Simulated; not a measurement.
# Structure of NaZnF₃

NaZnF₃ (space group Pnma, No. 62), with a = 5.595 Å, b = 7.754 Å and c = 5.398 Å. The picture shows the structure after relaxing cell and atoms with PBEsol.

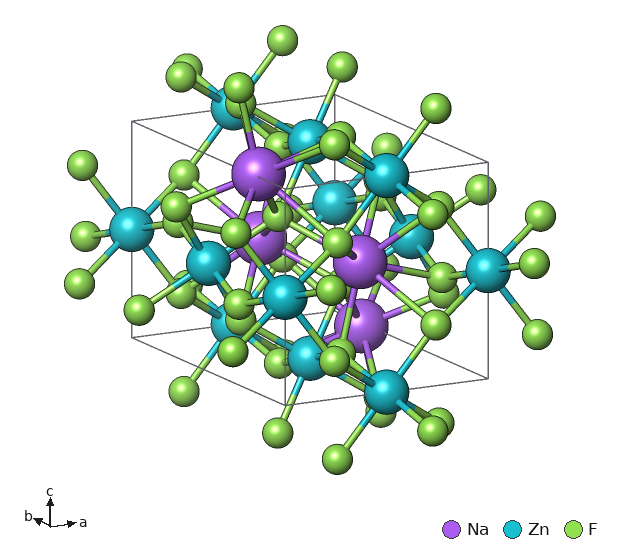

Thin lines mark the conventional cell. Atoms beyond the cell are drawn where they complete the neighbours of those inside.

## Read from the plot

1. How many F atoms surround each Na, and how far away?
2. By how many F atoms is Zn surrounded, and in which shape?

## Answers

1. Eight F, 2.28–2.75 Å away.
2. Six F, at the corners of an octahedron, 2.03 Å away.

Whether NaZnF₃ takes this structure at room conditions isn't tested here.

The run (cell relaxation, PBEsol, NaZnF3, 20 atoms, k-mesh 5×4×5, cutoff 420 eV) took 65 s on 4 threads of Arm Neoverse V2, shared host.
